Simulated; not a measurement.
# AlC2 (quartet): one geometry, many settings

Aim: run AlC2 (quartet) at one geometry under a spread of methods and options, and see what each costs and gives.

The runs use an electronic-structure code, Gaussian basis; the settings change from run to run.

28 further runs of the same task are left out: 2 for a known fault of the program, 14 that didn't finish, 12 set aside as unsound or not needed. Runs told in other sessions of the task aren't counted.

### Step 1. What is computed

The geometry is a PBE0/def2-TZVP stationary point (not a proven minimum).

3 atoms, charge 0, spin multiplicity 4.

Atoms are counted from 1 here; the program's logs count them from 0.

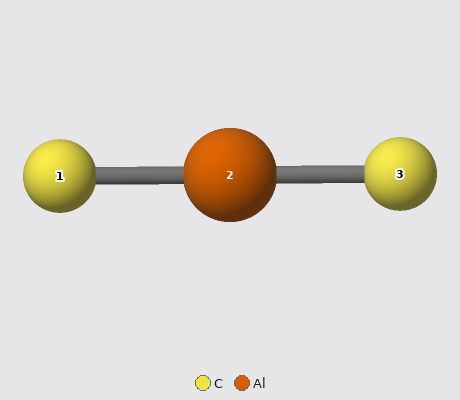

The structure; carbon yellow, aluminium orange; atoms are numbered from 1 in the order of the file.

### Step 2. NEVPT2(7,7)/cc-pVDZ

Input file in.yaml:

```yaml
crystal:
  periodic: [false, false, false]
  atoms:
    - {symbol: C, position_ang: [0.000000, 0.000000, 1.931400]}
    - {symbol: Al, position_ang: [0.000000, 0.000000, 0.000000]}
    - {symbol: C, position_ang: [0.000000, 0.000000, -1.931400]}
basis:
  gaussian: {orbitals: cc-pVDZ}
magnetization: {spin_polarized: false, initial_magnetization: 3}
correlation: {method: sc_nevpt2, electrons: valence, active_space: {window: {electrons: 7, orbitals: 7}}}
```

On the command line:

```sh
$ dft run in.yaml --threads 1 --pin off --events-out ev --progress --plain --max-ram 2393MiB
```

The log of the run:

```text
Functional definition: HF
  name "HF"
  cite "Fock, Z. Phys. 61, 126 (1930) doi:10.1007/BF01340294"
  parent pbe
  exchange = exact_x
  correlation = 0
448 factors; integrals over basis functions are off by at most 5.6e-4 eV
mean field evaluation 1: about -8632.2410 eV, gradient 1.1e1 eV
mean field evaluation 2: about -8632.2430 eV, gradient 1.1e1 eV
mean field evaluation 4: about -8633.4954 eV, gradient 1.7e0 eV
mean field evaluation 8: about -8633.5508 eV, gradient 1.4e-3 eV
mean field evaluation 16: about -8633.5508 eV, gradient 1.1e-4 eV
mean field evaluation 32: about -8632.2410 eV, gradient 1.1e1 eV
mean field evaluation 64: about -8633.2656 eV, gradient 3.6e0 eV
mean field evaluation 96: about -8633.8779 eV, gradient 2.7e-6 eV
mean field evaluation 128: about -8633.2794 eV, gradient 3.9e0 eV
mean field -8633.87785829 eV, -317.2891590396 hartree, gradient 3.1e-6 eV, S^2 3.750000; 17 other end points of the search recorded, 0 dependent functions left out
reference -8633.55081773 eV, -317.2771405207 hartree; 14, 11 occupied and 32, 35 virtual orbitals, 448 factors
state -8636.25209852 eV, -317.3764107586 hartree
state -8636.25209852 eV, -317.3764107586 hartree; corrected -8641.21616916 eV, -317.5588369900 hartree
Total energy: -8641.21616916 eV, -317.5588369900 hartree
```

It took 2.5 s on 1 thread of Arm Neoverse V2, shared host.

From the report: 52 determinants; active occupations 1.84, 1.12, 1.12, 1.02, 0.88, 0.88, 0.14.

### Step 3. HF (ROHF)/cc-pVDZ

Changes to in.yaml since step 2:

```diff
@@ -9,2 +9,3 @@
 magnetization: {spin_polarized: false, initial_magnetization: 3}
-correlation: {method: sc_nevpt2, electrons: valence, active_space: {window: {electrons: 7, orbitals: 7}}}
+hamiltonian: {xc: hf}
+output: {orbitals: {seedname: orbitals}}
```

The command is unchanged.

The log of the run, cut to the lines that bear on the results:

```text
Functional definition: HF
  name "HF"
  cite "Fock, Z. Phys. 61, 126 (1930) doi:10.1007/BF01340294"
  parent pbe
[...]
448 factors; integrals over basis functions are off by at most 5.6e-4 eV
[...]
mean field -8633.87785829 eV, -317.2891590396 hartree, gradient 6.8e-6 eV, S^2 3.750000; 11 other end points of the search recorded, 0 dependent functions left out
reference -8633.87785829 eV, -317.2891590396 hartree; 14, 11 occupied and 32, 35 virtual orbitals, 448 factors
Total energy: -8633.87785829 eV, -317.2891590396 hartree
```

Wall time 1.5 s (1 thread of Arm Neoverse V2, shared host).

### Step 4. HF (ROHF)/STO-3G

Changes to in.yaml since step 3:

```diff
@@ -7,3 +7,3 @@
 basis:
-  gaussian: {orbitals: cc-pVDZ}
+  gaussian: {orbitals: STO-3G}
 magnetization: {spin_polarized: false, initial_magnetization: 3}
```

The command is unchanged.

The log of the run, cut to the lines that bear on the results:

```text
Functional definition: HF
  name "HF"
  cite "Fock, Z. Phys. 61, 126 (1930) doi:10.1007/BF01340294"
  parent pbe
[...]
221 factors; integrals over basis functions are off by at most 2.6e-5 eV
[...]
mean field -8527.54994989 eV, -313.3816804776 hartree, gradient 2.4e-5 eV, S^2 3.750000; 5 other end points of the search recorded, 0 dependent functions left out
reference -8527.54994989 eV, -313.3816804776 hartree; 14, 11 occupied and 5, 8 virtual orbitals, 221 factors
Total energy: -8527.54994989 eV, -313.3816804776 hartree
```

Wall time 0.21 s (1 thread of Arm Neoverse V2, shared host).

### Step 5. CISD/STO-3G

Changes to in.yaml since step 4:

```diff
@@ -7,5 +7,5 @@
 basis:
-  gaussian: {orbitals: STO-3G}
+  gaussian: {orbitals: STO-3G, fitting: {mean_field: def2-universal-jkfit}}
 magnetization: {spin_polarized: false, initial_magnetization: 3}
-hamiltonian: {xc: hf}
-output: {orbitals: {seedname: orbitals}}
+correlation: {active_space: {ras: {orbitals: [4, 3, 5], electrons: 11, max_holes: 2, max_particles: 2}, fixed_orbitals: true}}
+scf: {lower_state_search: light}
```

Launched as before.

The log of the run:

```text
Functional definition: HF
  name "HF"
  cite "Fock, Z. Phys. 61, 126 (1930) doi:10.1007/BF01340294"
  parent pbe
  exchange = exact_x
  correlation = 0
278 factors; integrals over basis functions are off by at most 7.0e-3 eV
mean field evaluation 1: about -8525.7715 eV, gradient 1.3e1 eV
mean field evaluation 2: about -8526.8453 eV, gradient 5.4e0 eV
mean field evaluation 4: about -8527.0918 eV, gradient 8.7e-1 eV
mean field evaluation 8: about -8527.1071 eV, gradient 3.1e-4 eV
mean field evaluation 16: about -8527.5364 eV, gradient 1.8e0 eV
mean field evaluation 32: about -8526.4382 eV, gradient 6.9e0 eV
mean field evaluation 64: about -8527.0409 eV, gradient 1.5e0 eV
mean field -8527.56365922 eV, -313.3821842860 hartree, gradient 2.1e-6 eV, S^2 3.750000; 11 other end points of the search recorded, 0 dependent functions left out
reference -8527.56365922 eV, -313.3821842860 hartree; 14, 11 occupied and 5, 8 virtual orbitals, 278 factors
state -8531.05158310 eV, -313.5103631245 hartree
Total energy: -8531.05158310 eV, -313.5103631245 hartree
```

Run time: 0.6 s. Hardware: 1 thread of Arm Neoverse V2, shared host.

From the report: 1,482 determinants.

### Step 6. HF (UHF)/def2-SVP

Input file in.yaml:

```yaml
crystal:
  periodic: [false, false, false]
  atoms:
    - {symbol: C, position_ang: [0.000000, 0.000000, 1.931400]}
    - {symbol: Al, position_ang: [0.000000, 0.000000, 0.000000]}
    - {symbol: C, position_ang: [0.000000, 0.000000, -1.931400]}
basis:
  gaussian: {orbitals: def2-SVP}
magnetization: {spin_polarized: true, initial_magnetization: 3}
hamiltonian: {xc: hf}
output: {orbitals: {seedname: orbitals}}
```

Same command.

The log of the run, cut to the lines that bear on the results:

```text
Functional definition: HF
  name "HF"
  cite "Fock, Z. Phys. 61, 126 (1930) doi:10.1007/BF01340294"
  parent pbe
[...]
446 factors; integrals over basis functions are off by at most 8.7e-4 eV
[...]
mean field -8631.02795644 eV, -317.1844270784 hartree, gradient 6.0e-6 eV, S^2 4.971490; 9 other end points of the search recorded, 0 dependent functions left out
reference -8631.02795644 eV, -317.1844270784 hartree; 14, 11 occupied and 32, 35 virtual orbitals, 446 factors
Total energy: -8631.02795644 eV, -317.1844270784 hartree
```

Run time: 2.3 s. Hardware: 1 thread of Arm Neoverse V2, shared host.

From the report: ⟨S²⟩ of the determinant 4.971 (pure quartet: 3.75). The determinant of HF (⟨S²⟩ 4.97) is far from a pure spin state, so its energy mixes those of several spin states; that is harmless only where they are near-degenerate.

### Step 7. CCSDT(Q)/B on UHF/STO-3G

Changes to in.yaml since step 6:

```diff
@@ -7,5 +7,4 @@
 basis:
-  gaussian: {orbitals: def2-SVP}
+  gaussian: {orbitals: STO-3G, fitting: {mean_field: def2-universal-jkfit}}
 magnetization: {spin_polarized: true, initial_magnetization: 3}
-hamiltonian: {xc: hf}
-output: {orbitals: {seedname: orbitals}}
+correlation: {method: ccsdt_q_b, electrons: valence}
```

Launched as before.

The log of the run, cut to the lines that bear on the results:

```text
Functional definition: HF
  name "HF"
  cite "Fock, Z. Phys. 61, 126 (1930) doi:10.1007/BF01340294"
  parent pbe
[...]
278 factors; integrals over basis functions are off by at most 7.0e-3 eV
[...]
mean field -8529.03141761 eV, -313.4361234120 hartree, gradient 9.7e-7 eV, S^2 4.826437; 21 other end points of the search recorded, 0 dependent functions left out
determinant -8529.03141761 eV, -313.4361234120 hartree, with singles and doubles -8531.78100438 eV, -313.5371688621 hartree
determinant -8528.34453756 eV, -313.4108810358 hartree, with singles and doubles -8531.18952703 eV, -313.5154324703 hartree
determinant -8528.33308698 eV, -313.4104602347 hartree, with singles and doubles -8531.17936339 eV, -313.5150589634 hartree
determinant -8527.62997328 eV, -313.3846212828 hartree, with singles and doubles -8530.73561516 eV, -313.4987515169 hartree
determinant -8527.60883591 eV, -313.3838444989 hartree, with singles and doubles -8530.84890115 eV, -313.5029147002 hartree
determinant -8527.14744812 eV, -313.3668888102 hartree, with singles and doubles -8530.95906025 eV, -313.5069629725 hartree
determinant -8526.25882776 eV, -313.3342326144 hartree, with singles and doubles -8529.29254789 eV, -313.4457197728 hartree
7 core orbitals not correlated: weight in the atoms' cores, before any rotation towards them, 0.999 or more for the frozen orbitals, at most 0.000 for the correlated occupied ones
reference -8529.03141761 eV, -313.4361234120 hartree; 7, 4 occupied and 5, 8 virtual orbitals, 278 factors
second order -1.54296989 eV of doubles, -0.00000000 eV of singles
cycle   1  -1.95698983 eV  change   -4.1e-1 eV  update   1.2e-1
[...]
cycle   4  -3.63825313 eV  change    1.5e-7 eV  update   2.4e-7
perturbative correction -0.10363879 eV, -0.0038086551 hartree
WARN: the results are in doubt because among natural orbitals the method converges to other amplitudes
Total energy: -8532.77330952 eV, -313.5736354034 hartree
In doubt: among natural orbitals the method converges to other amplitudes
```

Run time: 4.7 s. Hardware: 1 thread of Arm Neoverse V2, shared host.

From the report: ⟨S²⟩ of the determinant 4.826 (pure quartet: 3.75); correlation -3.7419 eV; T1 0.063; largest double amplitude 0.52. The determinant of CCSDT(Q)/B (⟨S²⟩ 4.83) is far from a pure spin state, so its energy mixes those of several spin states; high orders of coupled cluster remove much of that, low ones don't. The program marks this result as in doubt; its last lines say why.

### Step 8. CASSCF(7,6)/cc-pVDZ

Input file in.yaml:

```yaml
crystal:
  periodic: [false, false, false]
  atoms:
    - {symbol: C, position_ang: [0.000000, 0.000000, 1.931400]}
    - {symbol: Al, position_ang: [0.000000, 0.000000, 0.000000]}
    - {symbol: C, position_ang: [0.000000, 0.000000, -1.931400]}
basis:
  gaussian: {orbitals: cc-pVDZ}
magnetization: {spin_polarized: false, initial_magnetization: 3}
correlation: {active_space: {window: {electrons: 7, orbitals: 6}, states: [{multiplicity: 4, weights: [1, 1, 0.5, 1]}], root: 2}}
scf: {lower_state_search: off}
```

The command is unchanged.

The log of the run, cut to the lines that bear on the results:

```text
Functional definition: HF
  name "HF"
  cite "Fock, Z. Phys. 61, 126 (1930) doi:10.1007/BF01340294"
  parent pbe
[...]
829 factors; integrals over basis functions are off by at most 2.1e-7 eV
[...]
mean field -8633.55088672 eV, -317.2771430560 hartree, gradient 9.7e-6 eV, S^2 3.750000; 0 other end points of the search recorded, 0 dependent functions left out
reference -8633.55088672 eV, -317.2771430560 hartree; 14, 11 occupied and 32, 35 virtual orbitals, 829 factors
state -8635.46378937 eV, -317.3474409317 hartree
state -8634.38584289 eV, -317.3078271291 hartree
state -8634.37063888 eV, -317.3072683922 hartree
state -8633.96021053 eV, -317.2921854284 hartree
Total energy: -8634.37063888 eV, -317.3072683922 hartree
Checks for a lower state left out: stability, starts, cluster_reference, orbital_swaps, neighbouring_geometries, increment
```

Run time: 0.81 s. Hardware: 1 thread of Arm Neoverse V2, shared host.

From the report: 90 determinants; active occupations (of the averaged states) 1.74, 1.33, 1.09, 0.98, 0.96, 0.90.

### Step 9. MP2 on ROHF/cc-pVDZ

Changes to in.yaml since step 8:

```diff
@@ -9,3 +9,2 @@
 magnetization: {spin_polarized: false, initial_magnetization: 3}
-correlation: {active_space: {window: {electrons: 7, orbitals: 6}, states: [{multiplicity: 4, weights: [1, 1, 0.5, 1]}], root: 2}}
-scf: {lower_state_search: off}
+correlation: {method: mp2, electrons: all}
```

The command is unchanged.

The log of the run, cut to the lines that bear on the results:

```text
Functional definition: HF
  name "HF"
  cite "Fock, Z. Phys. 61, 126 (1930) doi:10.1007/BF01340294"
  parent pbe
[...]
448 factors; integrals over basis functions are off by at most 5.6e-4 eV
[...]
mean field -8633.87785829 eV, -317.2891590396 hartree, gradient 3.1e-6 eV, S^2 3.750000; 17 other end points of the search recorded, 0 dependent functions left out
[...]
unrestricted determinant -8635.26996176 eV, -317.3403178984 hartree, S^2 4.9441
reference -8633.87785829 eV, -317.2891590396 hartree; 14, 11 occupied and 32, 35 virtual orbitals, 448 factors
second order -5.98509856 eV of doubles, -0.03419934 eV of singles
Total energy: -8639.89715619 eV, -317.5103641573 hartree
```

It took 1.9 s on 1 thread of Arm Neoverse V2, shared host.

### Step 10. CASSCF(11,8)/STO-3G

Changes to in.yaml since step 9:

```diff
@@ -7,4 +7,4 @@
 basis:
-  gaussian: {orbitals: cc-pVDZ}
+  gaussian: {orbitals: STO-3G}
 magnetization: {spin_polarized: false, initial_magnetization: 3}
-correlation: {method: mp2, electrons: all}
+correlation: {active_space: {window: {electrons: 11, orbitals: 8}, states: [{multiplicity: 4, weights: [1, 0.5]}], root: 0}}
```

Same command.

The log of the run:

```text
Functional definition: HF
  name "HF"
  cite "Fock, Z. Phys. 61, 126 (1930) doi:10.1007/BF01340294"
  parent pbe
  exchange = exact_x
  correlation = 0
318 factors; integrals over basis functions are off by at most 2.3e-8 eV
mean field evaluation 1: about -8525.7443 eV, gradient 1.3e1 eV
mean field evaluation 2: about -8525.7553 eV, gradient 1.3e1 eV
mean field evaluation 4: about -8527.0284 eV, gradient 1.6e0 eV
mean field evaluation 8: about -8527.0935 eV, gradient 2.1e-2 eV
mean field evaluation 16: about -8527.0935 eV, gradient 3.2e-6 eV
mean field evaluation 32: about -8527.0934 eV, gradient 7.6e-2 eV
mean field evaluation 64: about -8527.3446 eV, gradient 1.9e-1 eV
mean field -8527.54997387 eV, -313.3816813588 hartree, gradient 1.5e-6 eV, S^2 3.750000; 11 other end points of the search recorded, 0 dependent functions left out
reference -8527.54997387 eV, -313.3816813588 hartree; 14, 11 occupied and 5, 8 virtual orbitals, 318 factors
state -8529.73696474 eV, -313.4620517907 hartree
state -8528.10491506 eV, -313.4020750711 hartree
Total energy: -8529.73696474 eV, -313.4620517907 hartree
```

Run time: 1.1 s. Hardware: 1 thread of Arm Neoverse V2, shared host.

From the report: 560 determinants; active occupations (of the averaged states) 2.00, 2.00, 1.99, 1.32, 1.07, 1.03, 0.93, 0.67.

### Step 11. The runs in one table

 † marks a result that the program doubts.

| level | correlated | functions | energy (eV) | time |
| --- | --- | --- | --- | --- |
| NEVPT2(7,7)/cc-pVDZ | valence | 46 | -8641.2162 | 2.5 s |
| HF (ROHF)/cc-pVDZ |  | 46 | -8633.8779 | 1.5 s |
| HF (ROHF)/STO-3G |  | 19 | -8527.5499 | 0.21 s |
| CISD/STO-3G | valence | 19 | -8531.0516 | 0.6 s |
| HF (UHF)/def2-SVP |  | 46 | -8631.0280 | 2.3 s |
| CCSDT(Q)/B on UHF/STO-3G † | valence | 19 | -8532.7733 | 4.7 s |
| CASSCF(7,6)/cc-pVDZ (excited root 2 of an average) |  | 46 | -8634.3706 | 0.81 s |
| MP2 on ROHF/cc-pVDZ | all | 46 | -8639.8972 | 1.9 s |
| CASSCF(11,8)/STO-3G (lowest root of an average) |  | 19 | -8529.7370 | 1.1 s |

### Step 12. Summary of results

| quantity | value |
| --- | --- |
| runs | 9 |
| quickest | HF (ROHF)/STO-3G, 0.21 s |
| slowest | CCSDT(Q)/B on UHF/STO-3G †, 4.7 s |

What this shows: Total energies in different bases, with other cores or another treatment of relativity can't be set against each other. CCSDT(Q)/B on UHF/STO-3G † took 22 times as long as HF (ROHF)/STO-3G; the jobs differ in more than the method.
